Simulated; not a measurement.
# LaH₃ seen along its three axes

LaH₃, tetragonal, space group I4/mmm (No. 139), with a = 3.882 Å and c = 5.516 Å. The picture shows the structure after relaxing cell and atoms with PBEsol.

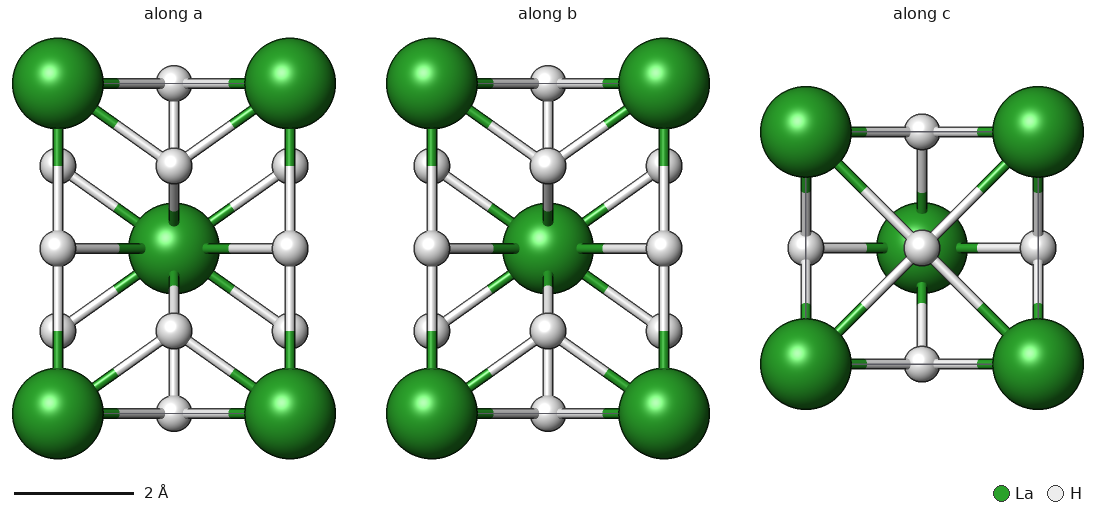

Down c the outline of the cell is a square, 3.88 Å on a side. The other two views show the cell's height c = 5.52 Å.

Atoms that lie behind one another merge in such a view: the 23 balls drawn show at 15 places down a, 15 places down b and 9 places down c.

The structure is taken as given: this run doesn't tell whether it is the form that the compound takes at room conditions.

Cost of the run (cell relaxation, PBEsol, LaH3, 4 atoms, k-mesh 14×14×14, cutoff 1496.6 eV): 89 s of wall time on 4 threads of Arm Neoverse N1, shared host.
